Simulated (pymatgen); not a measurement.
# Site occupancy in a powder pattern: Er for Ce in CeNiSi₂

CeNiSi₂, orthorhombic, space group Cmcm (No. 63), a = 4.109 Å, b = 16.306 Å and c = 4.034 Å (computed by DFT). Kinematic patterns for neutrons of 2.0775 Å, with 50 % of the Ce atoms replaced at random by Er. Each pattern is scaled to its strongest line.

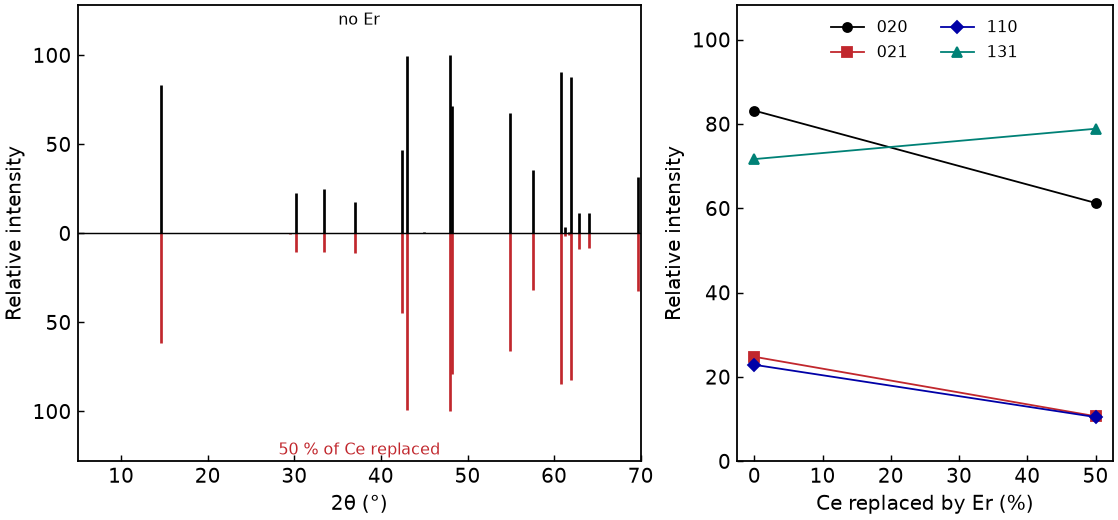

(020) at 14.64° changes most, from 83 % of the strongest line to 61 %. The cell was kept fixed, so the lines stay where they are; in a real solid solution the lattice constants would change too and shift them. Whether CeNiSi₂ takes this structure at room conditions isn't tested here.

What the underlying runs cost (pymatgen, neutron powder pattern, CeSi2Ni): 2 runs, 1.4 to 1.5 s each, on 1 thread of Arm Neoverse V1, shared host.
